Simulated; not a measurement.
# Single-point calculation, with input and output: Pd

The run: single-point calculation of Pd (Fm-3m, 1 atom in the cell). Method and program: DFT, PBE, plane waves, PAW, no spin polarisation.

The structure derives from an entry of the Crystallography Open Database.

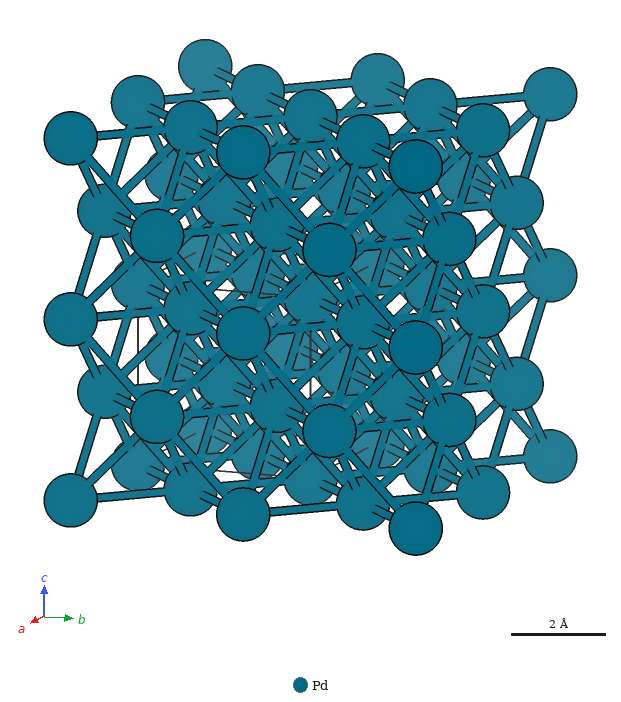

The input geometry (ball-and-stick view of the cell 4 times as large as that of the calculation, set on its symmetry axes, repeated 2 × 2 × 2, seen slightly off an axis).

Input file
```yaml
crystal:
  lattice:
    - [0.0, 1.9710881352, 1.9710881352]
    - [1.9710881352, 0.0, 1.9710881352]
    - [1.9710881352, 1.9710881352, 0.0]
  atoms:
    - { symbol: Pd, position: [0.0, 0.0, 0.0] }
basis:
  ecutwfc: 420
kpoints:
  mp_grid: { grid: [6, 6, 6] }
hamiltonian:
  xc: pbe
scf:
  occupations: { method: gaussian, width: 0.1 }
  mixing: { preconditioner: ldos }
output:
  forces: true
  eigenvalues: true
  stress: true
```

Command:
```bash
dft run input.yaml --threads 2 --pin off --max-ram 5120MiB --backend cpu --events-out ev --progress --plain --runs-dir out
```

The program's output
```
Engine: dft, x86_64-unknown-linux-gnu
Pseudopotentials: kind: paw
Pseudopotential: Pd, paw, valence charge 18, recommended cutoff 420 eV (normal), Pd.paw
Functional definition: PBE
  parameter kappa = 0.804
  parameter beta = 0.06672455060314922
  exchange = pbe_x(kappa = kappa, mu = beta*pi^2/3)
  correlation = pbe_c(beta = beta)
Crystal: 1 atoms, lattice volume = 15.316 Å³
Basis set: ecut = 420 eV, 307 PW (Γ), exchange–correlation on 40×40×40 points (8 copies of the dense FFT grid, shifted against one another)
Bands: 13, of which v1, the nominal top of the filled ones, is band 9 counted from 1 (8 counted from 0)
Symmetry: 48 space group operations
Space group: Fm-3m (ITA 225), of the structure as read, at distance tolerance 2.5e-5 Å
k-points: 16 of 216
Non-local potential: Pd, projectors of the file, l = 0: 2, l = 1: 2, l = 2: 2, l = 3: 1
PAW form: soft (Blöchl's): semilocal exchange-correlation on the pseudo side does not see the compensation charge
PAW one-centre angular grid: Pd, 590 points (default); XC on 64 Gauss nodes
Initial density: superposition of atomic densities (neutral atoms: chi_scale 0, normalization atom), corrected by the library's trained network
Initial wavefunctions: pseudopotential atomic-orbital guess
Functional: x = pbe(κ = 0.804, μ = 0.2195149727645171), c = pbe(β = 0.06672455060314922)
SCF iter   1: F=—  HF=-6972.861550 eV  |F-HF|=—  |Δ(HF+E_count)|=         —  Δρ=6.53e-3  dr2=4.26e-3  ethr=1.77e-3  ⟨swp⟩=4.9  Hψ=1178  notcnv=0
SCF iter   2: F=—  HF=-6972.862862 eV  |F-HF|=—  |Δ(HF+E_count)|=   1.31e-3  Δρ=7.69e-3  dr2=7.69e-3  ethr=2.37e-5  ⟨swp⟩=2.1  Hψ=496  notcnv=0
SCF iter   3: F=—  HF=-6972.860553 eV  |F-HF|=—  |Δ(HF+E_count)|=   2.31e-3  Δρ=9.27e-4  dr2=1.11e-4  ethr=2.37e-5  ⟨swp⟩=2.2  Hψ=331  notcnv=0
SCF iter   4: F=—  HF=-6972.860519 eV  |F-HF|=—  |Δ(HF+E_count)|=   3.36e-5  Δρ=7.22e-5  dr2=7.18e-7  ethr=6.18e-7  ⟨swp⟩=2.0  Hψ=276  notcnv=0
SCF iter   5: F=—  HF=-6972.860515 eV  |F-HF|=—  |Δ(HF+E_count)|=   4.30e-6  Δρ=2.63e-6  dr2=2.42e-10  ethr=3.99e-9  ⟨swp⟩=2.0  Hψ=310  notcnv=0
SCF iter   6: F=-6972.860515 eV  HF=-6972.860515 eV  |F-HF|=9.09e-13  |Δ(HF+E_count)|=  2.33e-10  Δρ=3.71e-7  dr2=7.07e-12  ethr=1.34e-12  ⟨swp⟩=1.0  Hψ=629  notcnv=0
SCF 1 converged in 6 iterations: F = -6972.860515 eV  dr2 = 7.07e-12
  greatest PAW one-centre occupation: 0.999 electrons in one spin orbital (limit 2), on the Pd atom at site 0 (counted from 0), in its partial waves of l = 0
```

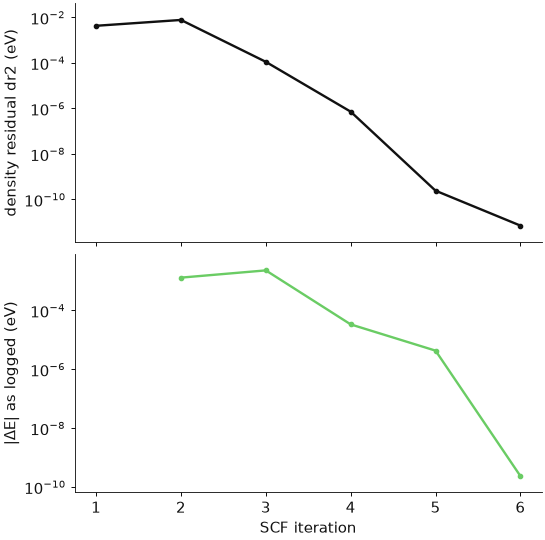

Convergence of the self-consistent field: density residual dr2 and size of the energy change against the SCF iteration. The residual falls almost steadily, with no more than small rises.

```
SCF converged after 6 iterations
Free energy (F): -6972.860515 eV
Harris-Foulkes:  -6972.860515 eV  (|F-HF|=9.09e-13)
Internal energy: -6972.847456 eV  (E = F + TS)
E sigma→0 (E₀):  -6972.853985 eV
Entropy (-TS):   -0.013059 eV (-13.059 meV/atom)
Fermi energy:    18.717381 eV
--- Per-component energies (eV) ---
  E_band       = -153.474211
  E_kinetic    = 512.514405
  E_local      = -1798.981099  (includes V_loc(G=0)·N_el)
  E_nonlocal   = 216.779696
  E_hartree    = 728.226838
  E_xc         = -168.482300
  E_vxc        = -211.365188  (∫ρ·V_xc dr)
  E_paw        = -3749.859863  (= ΣΔE_a)
  E_vpaw       = -328.875896  (= ΣTr[D̂ρ^β])
  E_aug_tail   = 0.000199  (compensation charges beyond the density's cutoff)
  E_ewald      = -2713.045332
  E_smearing   = -0.013059  (= −TS)
  E_closure    = -0.000000  (closes the sum)
  Σ components = -6972.860515   (vs F -6972.860515, Δ=0.00e0)
--- Forces (eV/Å), atoms counted from 1 ---
  atom   1  Pd     0.00000000     0.00000000    -0.00000000
  max |Σ_I F_I| component: 6.98e-32 eV/Å
--- Stress (GPa, compression-positive) ---
       -1.254867       0.000000      -0.000000
       -0.000000      -1.254867       0.000000
        0.000000      -0.000000      -1.254867
  P = ⅓ Tr σ = -1.2549 GPa (-12.549 kbar)
--- Band table (eV; the first three rows and the last of 16) ---
  k-point 0: bands = ["-65.3134", "-30.8319", "-30.8319", "-30.8319", "11.9570", "16.0761", "16.0761", "16.0761", "17.5822", "17.5822", "35.8301", "40.3350", "40.3350"]
  k-point 1: bands = ["-65.3020", "-30.9221", "-30.8448", "-30.8448", "12.8580", "15.8632", "16.3178", "16.3178", "17.5249", "17.5249", "35.7129", "37.0687", "41.2713"]
  k-point 2: bands = ["-65.2793", "-31.1003", "-30.8707", "-30.8707", "13.8586", "16.2247", "16.2247", "17.1948", "18.1525", "18.1525", "29.9203", "36.1004", "40.9854"]
  k-point 15: bands = ["-65.2528", "-31.1188", "-31.0171", "-30.9678", "14.3794", "14.6841", "16.7731", "17.8715", "19.0060", "25.2885", "28.9266", "29.5689", "30.4056"]
```

Summary

| quantity | value |
| --- | --- |
| outcome | converged |
| space group (tolerance 0.01 Å) | Fm-3m (225) |
| electrons treated | 18 |
| free energy | −6972.8605 eV |
| Fermi energy | 18.717 eV |
| gap on the k-point mesh | none (metallic) |
| pressure | −1.25 GPa |
| largest force (length of the vector) | under 0.001 eV/Å |
| hardware | 2 threads of Intel Xeon @ 2.50GHz (Skylake/Cascade Lake), 189 GiB of memory available, shared host |
| wall time | 2.1 s (CPU time 1.1 s) |
| peak memory | 0.26 GiB |

Settings chosen away from the usual ones: kpoints.mp_grid.grid set to [6, 6, 6] (from [18, 18, 18]); scf.mixing.preconditioner set to ldos. These settings are looser than, or depart from, a standard set-up, so the numbers are not reference values for this system.
